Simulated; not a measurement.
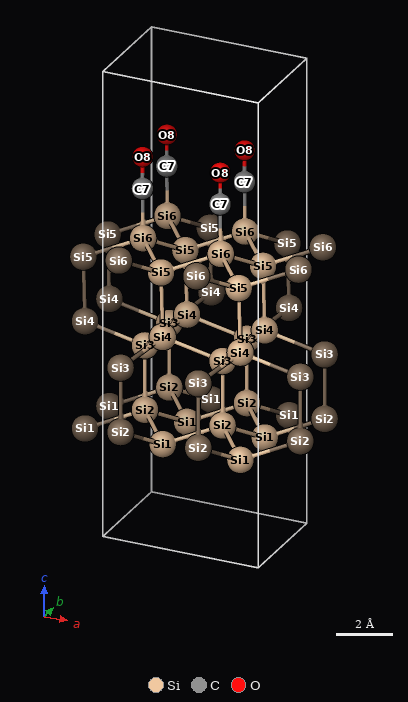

**Figure 1.** The structure (ball-and-stick view of the 2 × 2 repeat of the cell, with the vacuum cut short, seen slightly off an axis; neighbours outside the cell are drawn fainter; atoms are numbered from 1 in the order of the input). Near neighbours in the crystal (not all of them lie inside the picture): Si has 3 Si at 2.35 Å; Si has 4 Si at 2.34 to 2.37 Å; Si has 1 C at 1.83 Å and 3 Si at 2.34 to 2.35 Å; C has 1 O at 1.16 Å and 1 Si at 1.83 Å; O has 1 C at 1.16 Å.

Run report: Si6CO, single-point calculation

The run: single-point calculation of Si6CO (slab, 8 atoms in the cell). Method and program: DFT, PBEsol, dispersion d3bj, plane waves, PAW, no spin polarisation.

The structure derives from a Materials Project entry. Figures and captions count atoms from 1; the log counts them from 0 in places.

### Input
```yaml
crystal:
  lattice:
    - [3.8248883533, 0.0, 0.0]
    - [-1.9124441766, 3.3124504806, 0.0]
    - [0.0, 0.0, 27.2711317277]
  atoms:
    - { symbol: Si, position: [0.6666666667, 0.3333333334, 0.3116849012] }
    - { symbol: Si, position: [0.3333333333, 0.6666666666, 0.3409037416] }
    - { symbol: Si, position: [0.3333333333, 0.6666666666, 0.4276372011] }
    - { symbol: Si, position: [0.6667893533, 0.3333946766, 0.4561466345] }
    - { symbol: Si, position: [0.647976318, 0.323988159, 0.542921383] }
    - { symbol: Si, position: [0.3132957553, 0.6566478777, 0.571979338] }
    - { symbol: C, position: [0.3048243365, 0.6524121682, 0.6389068876] }
    - { symbol: O, position: [0.3071733468, 0.6535866734, 0.6815404212] }
basis:
  ecutwfc: 420
kpoints:
  mp_grid: { grid: [7, 7, 1] }
hamiltonian:
  xc: pbesol
  dispersion: d3bj
scf:
  occupations: { method: gaussian, width: 0.05 }
output:
  forces: true
  eigenvalues: true
efield:
  axis: 3
  dipole_correction: true
  ramp_width: 0.04
```

Launched with:
```bash
dft run input.yaml --threads 1 --pin off --max-ram 2560MiB --backend cpu --events-out ev --progress --plain --runs-dir out
```

### Log
```
Engine: dft, aarch64-unknown-linux-gnu
Pseudopotentials: kind: paw
Pseudopotential: Si, paw, valence charge 4, recommended cutoff 420 eV (normal), Si.paw
Pseudopotential: C, paw, valence charge 4, recommended cutoff 420 eV (normal), C.paw
Pseudopotential: O, paw, valence charge 6, recommended cutoff 420 eV (normal), O.paw
Functional definition: PBEsol
  exchange = pbesol_x
  correlation = pbesol_c
Crystal: 8 atoms, lattice volume = 345.519 Å³
Basis set: ecut = 420 eV, 6763 PW (Γ), exchange–correlation on 54×54×384 points (8 copies of the dense FFT grid, shifted against one another)
Bands: 25, of which v1, the nominal top of the filled ones, is band 17 counted from 1 (16 counted from 0)
Symmetry: 2 space group operations
Space group: Cm (ITA 8), of the structure as read, at distance tolerance 7.0e-5 Å
k-points: 16 of 49 (time reversal used)
Non-local potential: Si, projectors of the file, l = 0: 2, l = 1: 2, l = 2: 2
Non-local potential: C, projectors of the file, l = 0: 2, l = 1: 2, l = 2: 1
Non-local potential: O, projectors of the file, l = 0: 2, l = 1: 2, l = 2: 1
PAW form: soft (Blöchl's): semilocal exchange-correlation on the pseudo side does not see the compensation charge
PAW frozen core: Si, regenerated for the run's functional, and the local potential with it (the file was generated under x = pbe(κ = 0.804, μ = 0.2195149727645171), c = pbe(β = 0.06672455060314922))
PAW frozen core: C, regenerated for the run's functional, and the local potential with it (the file was generated under x = pbe(κ = 0.804, μ = 0.2195149727645171), c = pbe(β = 0.06672455060314922))
PAW frozen core: O, regenerated for the run's functional, and the local potential with it (the file was generated under x = pbe(κ = 0.804, μ = 0.2195149727645171), c = pbe(β = 0.06672455060314922))
PAW one-centre angular grid: Si, 110 points (default); XC on 64 Gauss nodes
PAW one-centre angular grid: C, 110 points (default); XC on 64 Gauss nodes
PAW one-centre angular grid: O, 110 points (default); XC on 64 Gauss nodes
Initial density: superposition of atomic densities (neutral atoms: chi_scale 0, normalization atom), corrected by the library's trained network
Initial wavefunctions: pseudopotential atomic-orbital guess
Functional: x = pbesol(κ = 0.804, μ = 0.12345679012345678), c = pbesol(β = 0.046)
SCF iter   1: F=—  HF=-4533.929947 eV  |F-HF|=—  |Δ(HF+E_count)|=         —  Δρ=1.06e-2  dr2=7.18e0  ethr=1.77e-3  p=-0.039 e·Å  D=-2.05e-2 V/Å  ΔV_dip=0.56 eV  dr2_dipole=4.37e0  V_vac-E_F(+/−)=5.60/5.04 eV  ⟨swp⟩=9.2  Hψ=2772  notcnv=0  defer=1
efield: sawtooth ramp at fractional position 0.9766 (placed from the atoms, in the widest stretch of the axis that holds none; the zero of the levels goes with the place), width 0.0400; the density the first Hamiltonian is built on has a dipole p = -0.039 e·Å; the dipole correction subtracts the counter field D = -2.05e-2 V/Å, which shifts the + side's vacuum level by +0.56 eV against the − side's; the planar-averaged density in the ramp window peaks in size at 1.8e-5 e/Å³
preconditioner: auto → LDOS  [insulator: Δε(μ)=0.051 eV  Ē_g=8.115 eV  σ=0.050 eV  W_gap=0.53  n_scr=16 (ndim 8)  ℏωp=11.3 eV  f_vac=0.516  D(μ)=3.65/eV (n_scr^D=12)  ε∞_Penn≈2.9  β→1.0]
SCF iter   2: F=—  HF=-4533.847564 eV  |F-HF|=—  |Δ(HF+E_count)|=   8.24e-2  Δρ=8.62e-3  dr2=6.39e0  ethr=1.77e-3  p=0.037 e·Å  D=1.92e-2 V/Å  ΔV_dip=-0.52 eV  dr2_dipole=3.60e0  V_vac-E_F(+/−)=4.67/5.19 eV  ⟨swp⟩=2.7  Hψ=601  notcnv=0  defer=32
SCF iter   3: F=—  HF=-4533.799951 eV  |F-HF|=—  |Δ(HF+E_count)|=   4.76e-2  Δρ=3.00e-3  dr2=3.06e-1  ethr=1.77e-3  p=0.012 e·Å  D=6.24e-3 V/Å  ΔV_dip=-0.17 eV  dr2_dipole=1.76e-1  V_vac-E_F(+/−)=4.96/5.13 eV  ⟨swp⟩=1.0  Hψ=466  notcnv=0  defer=6
SCF iter   4: F=—  HF=-4533.793567 eV  |F-HF|=—  |Δ(HF+E_count)|=   6.38e-3  Δρ=1.29e-3  dr2=1.56e-1  ethr=9.00e-4  p=0.027 e·Å  D=1.40e-2 V/Å  ΔV_dip=-0.38 eV  dr2_dipole=7.93e-2  V_vac-E_F(+/−)=4.75/5.13 eV  ⟨swp⟩=1.0  Hψ=422  notcnv=0  defer=22
SCF iter   5: F=—  HF=-4533.792621 eV  |F-HF|=—  |Δ(HF+E_count)|=   9.46e-4  Δρ=9.43e-4  dr2=7.89e-2  ethr=4.59e-4  p=0.026 e·Å  D=1.38e-2 V/Å  ΔV_dip=-0.38 eV  dr2_dipole=3.97e-2  V_vac-E_F(+/−)=4.75/5.12 eV  ⟨swp⟩=1.0  Hψ=468  notcnv=0  defer=38
SCF iter   6: F=—  HF=-4533.792014 eV  |F-HF|=—  |Δ(HF+E_count)|=   6.07e-4  Δρ=3.75e-4  dr2=8.61e-3  ethr=2.32e-4  p=0.027 e·Å  D=1.41e-2 V/Å  ΔV_dip=-0.38 eV  dr2_dipole=4.07e-3  V_vac-E_F(+/−)=4.73/5.11 eV  ⟨swp⟩=1.0  Hψ=362  notcnv=0  defer=38
SCF iter   7: F=—  HF=-4533.791956 eV  |F-HF|=—  |Δ(HF+E_count)|=   5.87e-5  Δρ=2.05e-4  dr2=5.62e-4  ethr=2.53e-5  p=0.027 e·Å  D=1.40e-2 V/Å  ΔV_dip=-0.38 eV  dr2_dipole=2.06e-4  V_vac-E_F(+/−)=4.73/5.11 eV  ⟨swp⟩=1.0  Hψ=362  notcnv=0  defer=38
SCF iter   8: F=—  HF=-4533.791938 eV  |F-HF|=—  |Δ(HF+E_count)|=   1.72e-5  Δρ=8.09e-5  dr2=1.40e-4  ethr=1.65e-6  p=0.027 e·Å  D=1.41e-2 V/Å  ΔV_dip=-0.39 eV  dr2_dipole=6.16e-5  V_vac-E_F(+/−)=4.72/5.10 eV  ⟨swp⟩=1.1  Hψ=363  notcnv=0  defer=38
SCF iter   9: F=—  HF=-4533.791942 eV  |F-HF|=—  |Δ(HF+E_count)|=   3.31e-6  Δρ=3.66e-5  dr2=4.91e-5  ethr=4.11e-7  p=0.027 e·Å  D=1.42e-2 V/Å  ΔV_dip=-0.39 eV  dr2_dipole=2.69e-5  V_vac-E_F(+/−)=4.71/5.10 eV  ⟨swp⟩=1.4  Hψ=368  notcnv=0  defer=38
SCF iter  10: F=—  HF=-4533.792096 eV  |F-HF|=—  |Δ(HF+E_count)|=   1.54e-4  Δρ=1.70e-5  dr2=8.99e-6  ethr=1.44e-7  p=0.027 e·Å  D=1.42e-2 V/Å  ΔV_dip=-0.39 eV  dr2_dipole=5.37e-6  V_vac-E_F(+/−)=4.71/5.10 eV  ⟨swp⟩=1.4  Hψ=370  notcnv=0  defer=38
SCF iter  11: F=—  HF=-4533.792096 eV  |F-HF|=—  |Δ(HF+E_count)|=   1.32e-7  Δρ=4.92e-6  dr2=4.77e-7  ethr=2.64e-8  p=0.027 e·Å  D=1.42e-2 V/Å  ΔV_dip=-0.39 eV  dr2_dipole=1.35e-7  V_vac-E_F(+/−)=4.71/5.10 eV  ⟨swp⟩=1.7  Hψ=386  notcnv=0  defer=38
SCF iter  12: F=-4533.792096 eV  HF=-4533.792096 eV  |F-HF|=7.49e-8  |Δ(HF+E_count)|=   7.82e-8  Δρ=1.77e-6  dr2=9.08e-8  ethr=2.94e-10  p=0.027 e·Å  D=1.42e-2 V/Å  ΔV_dip=-0.39 eV  dr2_dipole=1.56e-8  V_vac-E_F(+/−)=4.71/5.10 eV  ⟨swp⟩=13.4  Hψ=2095  notcnv=0
SCF 1 converged in 12 iterations: F = -4533.792096 eV  dr2 = 9.08e-8
  greatest PAW one-centre occupation: 0.888 electrons in one spin orbital (limit 2), on the O atom at site 7 (counted from 0), in its partial waves of l = 0
```

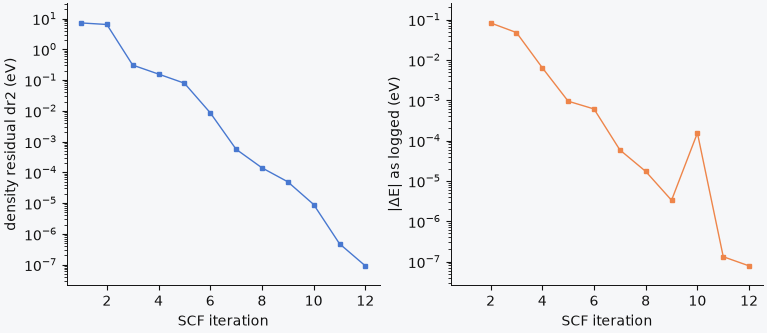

**Figure 2.** Convergence of the self-consistent field: density residual dr2 and size of the energy change against the SCF iteration. The residual falls at every step.

```
SCF converged after 12 iterations
Free energy (F): -4533.792096 eV
Harris-Foulkes:  -4533.792096 eV  (|F-HF|=7.49e-8)
Internal energy: -4533.780967 eV  (E = F + TS)
E sigma→0 (E₀):  -4533.786532 eV
Entropy (-TS):   -0.011128 eV (-1.391 meV/atom)
Fermi energy:    -0.286259 eV
Dipole field:    D = 0.014042 V/Å  (p = 0.026813 e·Å, saw-weighted, corrected)
Work function:   Φ+ = 4.7152 eV   Φ− = 5.0982 eV
Levels:          The Fermi level and band energies are counted from a zero that moves with the ramp; work functions are not
--- Per-component energies (eV) ---
  E_band       = -248.442553
  E_kinetic    = 497.361600
  E_local      = -12149.278989  (includes V_loc(G=0)·N_el)
  E_nonlocal   = 233.604875
  E_hartree    = 5826.333998
  E_xc         = -443.202269
  E_vxc        = -426.282078  (∫ρ·V_xc dr)
  E_paw        = -3240.481753  (= ΣΔE_a)
  E_vpaw       = -56.358346  (= ΣTr[D̂ρ^β])
  E_aug_tail   = 0.002474  (compensation charges beyond the density's cutoff)
  E_efield     = 0.000188  (sawtooth field / dipole correction)
  E_vefield    = -0.139448  (∫n·V_field dr)
  E_ewald      = 4743.090855
  E_disp       = -1.457699  (pairwise vdW)
  E_core_change = 0.245752  (= ΣΔE_core)
  E_smearing   = -0.011128  (= −TS)
  E_closure    = 0.000000  (closes the sum)
  Σ components = -4533.792096   (vs F -4533.792096, Δ=0.00e0)
--- Forces (eV/Å), atoms counted from 1 ---
  atom   1  Si    -0.00824935    -0.00476277     0.47205211
  atom   2  Si     0.01255966     0.00725133    -0.52796821
  atom   3  Si    -0.00606910    -0.00350399     0.17815009
  atom   4  Si    -0.00576206    -0.00332673    -0.00805716
  atom   5  Si    -0.00926277    -0.00534786    -0.01893569
  atom   6  Si     0.00639589     0.00369267    -0.06332021
  atom   7  C      0.01881323     0.01086182     0.02812707
  atom   8  O     -0.00842354    -0.00486333    -0.05997335
  max |Σ_I F_I| component: 7.47e-5 eV/Å
--- Band table (eV; the first three rows and the last of 16) ---
  k-point 0: bands = ["-24.8881", "-13.2230", "-11.9440", "-10.7849", "-10.1324", "-8.5823", "-7.5798", "-7.5693", "-5.9494", "-3.4271", "-2.1356", "-2.1018", "-1.2442", "-1.2424", "-0.2880", "-0.2868", "-0.2097", "0.4953", "0.7178", "0.7365", "1.4120", "2.2201", "2.2326", "2.7369", "2.9132"]
  k-point 1: bands = ["-24.8818", "-13.0445", "-11.7296", "-10.6107", "-9.9777", "-8.5351", "-7.6810", "-7.6009", "-5.8740", "-3.6638", "-3.3227", "-2.6562", "-2.5210", "-1.6740", "-1.6446", "-0.6818", "-0.2671", "0.4183", "0.7975", "1.2443", "1.7434", "2.5255", "2.8746", "2.9054", "3.0501"]
  k-point 2: bands = ["-24.8676", "-12.5831", "-11.1259", "-10.1668", "-9.4666", "-8.4337", "-7.9303", "-7.6538", "-6.2480", "-5.3699", "-4.3425", "-4.1930", "-3.1459", "-2.7353", "-2.2802", "-1.3150", "-0.5794", "0.0850", "0.5972", "0.7438", "1.3968", "2.1378", "2.2928", "3.3906", "3.8650"]
  k-point 15: bands = ["-24.8530", "-12.0011", "-10.0018", "-9.2925", "-9.0625", "-8.2041", "-7.8079", "-7.7747", "-7.5978", "-6.8721", "-6.2988", "-4.6139", "-3.9629", "-3.5856", "-2.8596", "-2.6413", "-0.5490", "-0.1988", "0.3273", "1.4224", "1.6486", "2.2958", "2.6003", "3.2584", "3.3512"]
```

### Results in brief

```tsv
quantity	value
outcome	converged
electrons treated	34
free energy	−4533.7921 eV
Fermi energy	−0.286 eV
gap on the k-point mesh	none (metallic)
largest force (length of the vector)	0.528 eV/Å
hardware	1 thread of Arm Neoverse V1, 24 GiB of memory available, shared host
wall time	16 s
peak memory	0.47 GiB
```

### Notes

Settings chosen away from the usual ones: hamiltonian.dispersion set to d3bj; kpoints.mp_grid.grid set to [7, 7, 1] (from [9, 9, 1]). These settings are looser than, or depart from, a standard set-up, so the numbers are not reference values for this system.
